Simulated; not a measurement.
# Cs2S (Pnma): the host for defect calculations, part 3 of 3

Aim: the runs on the perfect crystal Cs2S (Pnma) that a defect calculation needs first.

Plane-wave PAW DFT, LDA; single point of the host's primitive cell on a dense mesh (the session's first sound run).

So far: The structure; Primitive cell on a dense mesh; Self-consistent run; Defect free supercell relaxed from its symmetric sites.

**5. Defect free supercell relaxed from displaced atoms**

This step: plane-wave PAW DFT, LDA; relaxation of the defect-free supercell from random displacements, a test of the host's stability.

The input, pristine.rattled/input.yaml:

```yaml
crystal:
  lattice:
    - [-8.2428210144, 5.1862888707, 10.1080324961]
    - [8.2428210144, -5.1862888707, 10.1080324961]
    - [8.2428210144, 5.1862888707, -10.1080324961]
  atoms:
    - { symbol: Cs, position: [0.037412679, 0.3976865514, 0.1102738724] }
    - { symbol: Cs, position: [0.037412679, 0.8976865514, 0.6102738724] }
    - { symbol: Cs, position: [0.537412679, 0.3976865514, 0.6102738724] }
    - { symbol: Cs, position: [0.537412679, 0.8976865514, 0.1102738724] }
    - { symbol: Cs, position: [0.462587321, 0.1023134486, 0.8897261276] }
    - { symbol: Cs, position: [0.462587321, 0.6023134486, 0.3897261276] }
    - { symbol: Cs, position: [0.962587321, 0.1023134486, 0.3897261276] }
    - { symbol: Cs, position: [0.962587321, 0.6023134486, 0.8897261276] }
    - { symbol: Cs, position: [0.462587321, 0.0728611935, 0.3602738724] }
    - { symbol: Cs, position: [0.462587321, 0.5728611935, 0.8602738724] }
    - { symbol: Cs, position: [0.962587321, 0.0728611935, 0.8602738724] }
    - { symbol: Cs, position: [0.962587321, 0.5728611935, 0.3602738724] }
    - { symbol: Cs, position: [0.037412679, 0.4271388065, 0.6397261276] }
    - { symbol: Cs, position: [0.037412679, 0.9271388065, 0.1397261276] }
    - { symbol: Cs, position: [0.537412679, 0.4271388065, 0.1397261276] }
    - { symbol: Cs, position: [0.537412679, 0.9271388065, 0.6397261276] }
    - { symbol: Cs, position: [0.3388394548, 0.1406471768, 0.551807722] }
    - { symbol: Cs, position: [0.3388394548, 0.6406471768, 0.051807722] }
    - { symbol: Cs, position: [0.8388394548, 0.1406471768, 0.051807722] }
    - { symbol: Cs, position: [0.8388394548, 0.6406471768, 0.551807722] }
    - { symbol: Cs, position: [0.1611605452, 0.3593528232, 0.448192278] }
    - { symbol: Cs, position: [0.1611605452, 0.8593528232, 0.948192278] }
    - { symbol: Cs, position: [0.6611605452, 0.3593528232, 0.948192278] }
    - { symbol: Cs, position: [0.6611605452, 0.8593528232, 0.448192278] }
    - { symbol: Cs, position: [0.1611605452, 0.2129682672, 0.801807722] }
    - { symbol: Cs, position: [0.1611605452, 0.7129682672, 0.301807722] }
    - { symbol: Cs, position: [0.6611605452, 0.2129682672, 0.301807722] }
    - { symbol: Cs, position: [0.6611605452, 0.7129682672, 0.801807722] }
    - { symbol: Cs, position: [0.3388394548, 0.2870317328, 0.198192278] }
    - { symbol: Cs, position: [0.3388394548, 0.7870317328, 0.698192278] }
    - { symbol: Cs, position: [0.8388394548, 0.2870317328, 0.698192278] }
    - { symbol: Cs, position: [0.8388394548, 0.7870317328, 0.198192278] }
    - { symbol: S, position: [0.1811960219, 0.4351406676, 0.0039446457] }
    - { symbol: S, position: [0.1811960219, 0.9351406676, 0.5039446457] }
    - { symbol: S, position: [0.6811960219, 0.4351406676, 0.5039446457] }
    - { symbol: S, position: [0.6811960219, 0.9351406676, 0.0039446457] }
    - { symbol: S, position: [0.3188039781, 0.0648593324, 0.9960553543] }
    - { symbol: S, position: [0.3188039781, 0.5648593324, 0.4960553543] }
    - { symbol: S, position: [0.8188039781, 0.0648593324, 0.4960553543] }
    - { symbol: S, position: [0.8188039781, 0.5648593324, 0.9960553543] }
    - { symbol: S, position: [0.3188039781, 0.3227486238, 0.7539446457] }
    - { symbol: S, position: [0.3188039781, 0.8227486238, 0.2539446457] }
    - { symbol: S, position: [0.8188039781, 0.3227486238, 0.2539446457] }
    - { symbol: S, position: [0.8188039781, 0.8227486238, 0.7539446457] }
    - { symbol: S, position: [0.1811960219, 0.1772513762, 0.2460553543] }
    - { symbol: S, position: [0.1811960219, 0.6772513762, 0.7460553543] }
    - { symbol: S, position: [0.6811960219, 0.1772513762, 0.7460553543] }
    - { symbol: S, position: [0.6811960219, 0.6772513762, 0.2460553543] }
basis:
  ecutwfc: 520
  xc_grid: 2
hamiltonian:
  xc: lda
kpoints:
  mp_grid: { grid: [1, 1, 1] }
scf:
  occupations: { method: fermi_dirac, width: 0.01 }
  max_iter: 80
output:
  forces: true
relax:
  f_tol: 0.01
  max_steps: 120
  random_displacement: { amplitude: 0.08, seed: 57 }
checkpoint:
  write: "../pristine.rattled.run"
  compress: false
  write_wavefunctions: false
  write_every: 100000
```

Run with:

```console
$ dft run input.yaml --threads 4 --pin off --max-ram 7536MiB --backend cpu --events-out ev --progress --plain --runs-dir out
```

Numbers of over 12 decimals in the logs are rounded to 6 here.

The program printed:

```text
[...]
Crystal: 48 atoms, lattice volume = 1728.459 Å³
Basis set: ecut = 520 eV, 46561 PW (Γ), exchange–correlation on 216×216×216 points (8 copies of the dense FFT grid, shifted against one another)
Bands: 240, of which v1, the nominal top of the filled ones, is band 192 counted from 1 (191 counted from 0)
Symmetry: 1 space group operations
k-points: 1
[...]
SCF iter   1: F=—  HF=-190122.215685 eV  |F-HF|=—  |Δ(HF+E_count)|=         —  Δρ=4.53e-3  dr2=5.60e-1  ethr=1.77e-3  ⟨swp⟩=10.0  Hψ=1218  notcnv=0  defer=35
[...]
SCF iter   7: F=-190122.065373 eV  HF=-190122.065373 eV  |F-HF|=1.95e-8  |Δ(HF+E_count)|=   7.40e-7  Δρ=1.79e-6  dr2=7.25e-8  ethr=6.51e-10  ⟨swp⟩=4.0  Hψ=756  notcnv=0
SCF 1 converged in 7 iterations: F = -190122.065373 eV  dr2 = 7.25e-8
[...]
relax step   1: F+E_penalty+E_count = -190122.06537320 eV  Δ(F+E_penalty+E_count) = +0.000e0 eV  max|allowed force component| = 3.374e-1 eV/Å  Δτ_max = 0.0000 Å  (7 SCF iters, dr2 threshold 2.50e-6 eV, accepted)
[...]
relax step   2: F+E_penalty+E_count = -190122.37325031 eV  Δ(F+E_penalty+E_count) = -3.079e-1 eV  max|allowed force component| = 9.499e-2 eV/Å  Δτ_max = 0.1016 Å  (5 SCF iters, dr2 threshold 7.12e-6 eV, accepted)
relax step   3: F+E_penalty+E_count = -190122.41456248 eV  Δ(F+E_penalty+E_count) = -4.131e-2 eV  max|allowed force component| = 6.318e-3 eV/Å  Δτ_max = 0.0731 Å  (6 SCF iters, dr2 threshold 5.64e-7 eV, accepted)
iter 1 solved again at ethr=3.32e-11 eV; its pass at ethr=3.10e-3 eV (dr2=1.28e-7 eV) is discarded
[...]
SCF iter   2: F=-190122.414563 eV  HF=-190122.414562 eV  |F-HF|=1.24e-8  |Δ(HF+E_count)|=   1.74e-8  Δρ=1.36e-6  dr2=4.53e-8  ethr=2.60e-11  ⟨swp⟩=2.0  Hψ=636  notcnv=0
SCF 4 converged in 2 iterations: F = -190122.414563 eV  dr2 = 4.53e-8
relax step   4: F+E_penalty+E_count = -190122.41456250 eV  Δ(F+E_penalty+E_count) = -1.982e-8 eV  max|allowed force component| = 6.314e-3 eV/Å  Δτ_max = 0.0000 Å  (2 SCF iters, accepted)
SCF converged after 2 iterations
Free energy (F): -190122.414563 eV
[...]
Internal energy: -190122.414563 eV  (E = F + TS)
E sigma→0 (E₀):  -190122.414563 eV
Fermi energy:    6.854132 eV
[...]
--- Forces (eV/Å), atoms counted from 1 ---
  atom   1  Cs     0.00189620     0.00507265    -0.00428985
  atom   2  Cs     0.00126562    -0.00264212     0.00260011
  atom   3  Cs     0.00427723    -0.00079211    -0.00050156
  atom   4  Cs    -0.00003578    -0.00377171     0.00156770
  atom   5  Cs     0.00072411    -0.00204058    -0.00293742
  atom   6  Cs    -0.00238599    -0.00105100    -0.00336104
  atom   7  Cs    -0.00374454    -0.00006168    -0.00395357
  atom   8  Cs    -0.00048569     0.00406025     0.00006799
  atom   9  Cs    -0.00040124    -0.00116063    -0.00383788
  atom  10  Cs     0.00213115     0.00597629    -0.00333202
  atom  11  Cs    -0.00184170     0.00094702     0.00032428
  atom  12  Cs    -0.00049987    -0.00086935     0.00208181
  atom  13  Cs     0.00175196    -0.00122764    -0.00155379
  atom  14  Cs    -0.00151966     0.00064752     0.00263535
  atom  15  Cs     0.00415166     0.00077659     0.00352193
  atom  16  Cs     0.00438090     0.00057213     0.00447045
  atom  17  Cs     0.00155020    -0.00030264     0.00172174
  atom  18  Cs    -0.00140683     0.00139327     0.00098526
  atom  19  Cs     0.00192069    -0.00276449    -0.00173256
  atom  20  Cs     0.00353558     0.00349940    -0.00069476
  atom  21  Cs    -0.00118448    -0.00064411    -0.00002541
  atom  22  Cs    -0.00014986    -0.00150229    -0.00099037
  atom  23  Cs    -0.00260132    -0.00285432    -0.00196781
  atom  24  Cs    -0.00461182    -0.00145403     0.00129613
  atom  25  Cs     0.00217994    -0.00015459     0.00085118
  atom  26  Cs    -0.00305780    -0.00009663    -0.00179939
  atom  27  Cs    -0.00076855    -0.00117789     0.00121318
  atom  28  Cs     0.00009525     0.00186044     0.00155380
  atom  29  Cs     0.00152402    -0.00105594     0.00118392
  atom  30  Cs    -0.00345242     0.00217707    -0.00448675
  atom  31  Cs     0.00211993     0.00246621    -0.00117484
  atom  32  Cs     0.00199030    -0.00128619     0.00216435
  atom  33  S     -0.00255192    -0.00218296    -0.00156811
  atom  34  S     -0.00402473     0.00091972     0.00284817
  atom  35  S     -0.00009889     0.00186543     0.00035954
  atom  36  S      0.00265527    -0.00008116    -0.00433991
  atom  37  S      0.00631367    -0.00286782     0.00079951
  atom  38  S     -0.00238963    -0.00273630     0.00377409
  atom  39  S     -0.00273666    -0.00058109     0.00302070
  atom  40  S      0.00246534     0.00283937    -0.00031229
  atom  41  S      0.00076771     0.00143742    -0.00005017
  atom  42  S     -0.00068120    -0.00122296     0.00199278
  atom  43  S     -0.00192887     0.00094687     0.00116242
  atom  44  S      0.00171698    -0.00490275     0.00078810
  atom  45  S     -0.00070203     0.00188175    -0.00012480
  atom  46  S     -0.00124979    -0.00022439     0.00006957
  atom  47  S     -0.00224087     0.00067138    -0.00370431
  atom  48  S     -0.00265976     0.00169693     0.00369455
  max |Σ_I F_I| component: 1.00e-5 eV/Å
--- Relaxed structure (4 steps of the walk, 4 accepted, 0 SCFs on fresh bases) ---
  F+E_penalty+E_count = -190122.41456250 eV   max|allowed force component| = 6.314e-3 eV/Å
  atoms:
    - { symbol: Cs, position: [0.038882, 0.400506, 0.110976] }
    - { symbol: Cs, position: [0.038946, 0.899667, 0.611851] }
    - { symbol: Cs, position: [0.538480, 0.399686, 0.610889] }
    - { symbol: Cs, position: [0.539992, 0.899948, 0.112373] }
    - { symbol: Cs, position: [0.463461, 0.101917, 0.890174] }
    - { symbol: Cs, position: [0.462163, 0.601723, 0.389543] }
    - { symbol: Cs, position: [0.962726, 0.102027, 0.390039] }
    - { symbol: Cs, position: [0.961886, 0.601790, 0.888839] }
    - { symbol: Cs, position: [0.463090, 0.073706, 0.361970] }
    - { symbol: Cs, position: [0.461489, 0.573531, 0.860252] }
    - { symbol: Cs, position: [0.962181, 0.073496, 0.861337] }
    - { symbol: Cs, position: [0.962601, 0.573589, 0.361890] }
    - { symbol: Cs, position: [0.039464, 0.428119, 0.639918] }
    - { symbol: Cs, position: [0.038509, 0.928106, 0.139486] }
    - { symbol: Cs, position: [0.538107, 0.427793, 0.138650] }
    - { symbol: Cs, position: [0.539438, 0.927968, 0.640087] }
    - { symbol: Cs, position: [0.339102, 0.141351, 0.552893] }
    - { symbol: Cs, position: [0.338703, 0.642095, 0.053204] }
    - { symbol: Cs, position: [0.839568, 0.142129, 0.053524] }
    - { symbol: Cs, position: [0.838508, 0.641293, 0.552251] }
    - { symbol: Cs, position: [0.162111, 0.359721, 0.447394] }
    - { symbol: Cs, position: [0.162915, 0.860112, 0.948663] }
    - { symbol: Cs, position: [0.662518, 0.360351, 0.948218] }
    - { symbol: Cs, position: [0.662479, 0.859833, 0.448374] }
    - { symbol: Cs, position: [0.162583, 0.214506, 0.802878] }
    - { symbol: Cs, position: [0.162186, 0.715541, 0.303457] }
    - { symbol: Cs, position: [0.662691, 0.215148, 0.303536] }
    - { symbol: Cs, position: [0.661983, 0.714893, 0.802783] }
    - { symbol: Cs, position: [0.338816, 0.286061, 0.197241] }
    - { symbol: Cs, position: [0.339295, 0.787433, 0.698700] }
    - { symbol: Cs, position: [0.839161, 0.286826, 0.697936] }
    - { symbol: Cs, position: [0.838900, 0.786234, 0.197838] }
    - { symbol: S, position: [0.182544, 0.435867, 0.003911] }
    - { symbol: S, position: [0.181852, 0.936242, 0.504452] }
    - { symbol: S, position: [0.681602, 0.435867, 0.503621] }
    - { symbol: S, position: [0.683071, 0.936091, 0.004429] }
    - { symbol: S, position: [0.319942, 0.065255, 0.997002] }
    - { symbol: S, position: [0.318698, 0.566016, 0.497197] }
    - { symbol: S, position: [0.819239, 0.065693, 0.497510] }
    - { symbol: S, position: [0.819045, 0.565688, 0.996431] }
    - { symbol: S, position: [0.318845, 0.322612, 0.753411] }
    - { symbol: S, position: [0.319474, 0.823142, 0.254970] }
    - { symbol: S, position: [0.819044, 0.322972, 0.254190] }
    - { symbol: S, position: [0.819568, 0.822470, 0.754364] }
    - { symbol: S, position: [0.182432, 0.178719, 0.246838] }
    - { symbol: S, position: [0.182052, 0.678965, 0.746942] }
    - { symbol: S, position: [0.682609, 0.179128, 0.747320] }
    - { symbol: S, position: [0.681441, 0.678668, 0.246299] }
```

Wall time 17 s (4 threads of Intel Xeon 6975P-C (Granite Rapids), shared host); peak memory 2.1 GiB; 64 s of CPU time.

Relaxation path:

```tsv
step	energy less that of the first step (eV)	largest force component (eV/Å)
1	0.0000	0.3374
2	-0.3079	0.0950
3	-0.3492	0.0063
4	-0.3492	0.0063
```

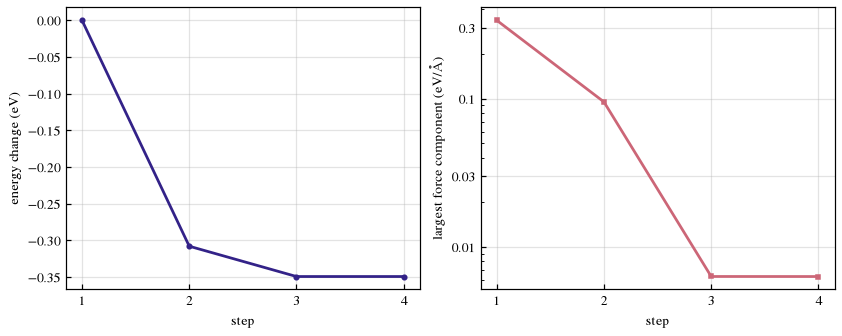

Energy and largest force along the relaxation.

The atoms that moved most (Å, from the sites as typed, ahead of the random displacement, the mean shift of all atoms taken out):

```tsv
atom	dx	dy	dz	length
Cs1	0.011	-0.006	0.026	0.029
Cs29	-0.021	-0.002	-0.011	0.024
Cs12	0.014	0.003	-0.019	0.024
Cs26	0.021	-0.002	0.009	0.023
Cs13	-0.013	0.004	0.018	0.023
Cs18	0.019	-0.003	-0.011	0.022
Cs4	0.009	0.010	0.017	0.022
Cs11	0.012	-0.002	-0.019	0.022
```

The relaxation ends 7.3 meV an atom lower than the displaced start, with a largest force component of 0.0063 eV/Å.

**6. Summary of results**

| Item | Value |
| --- | --- |
| supercell relaxed in its symmetry less the displaced and relaxed one | 0.000 eV |
| energy an atom at the zone centre alone less that on the dense mesh | 0.003 eV |

What this shows: Step 4: First to last step the energy falls by 0.008 eV; the largest move, 0.018 Å, is that of Cs12 and 15 other atoms alike. Step 5: The energy fell by 0.349 eV from the randomly displaced start; against the sites as typed, Cs1 ends farthest off, by 0.03 Å, once the mean shift is taken out. The displaced cell ends within 0.01 eV of the symmetric one relaxed in its symmetry, so no lower structure shows in this supercell. All at zero temperature.

[Logs are printed without paths, hosts, clocks, repeated set-up lines and the standing remarks that a program may print on its own settings, such as how far it seeks lower states.]

[Hosts, paths, dates, database ids (printed as entryN), source tags and the programs' standing remarks are cut or masked in the printed files.]

[Runs of the host that timed out are not shown.]

[For some hosts the program warned that the k-mesh of the response run may be too coarse for force constants and the static dielectric constant; such warnings are not always shown.]

[The program warned that the k-mesh of a response run behind this text may be too coarse: force constants, and the static dielectric constant and all else formed from them, are not shown converged.]
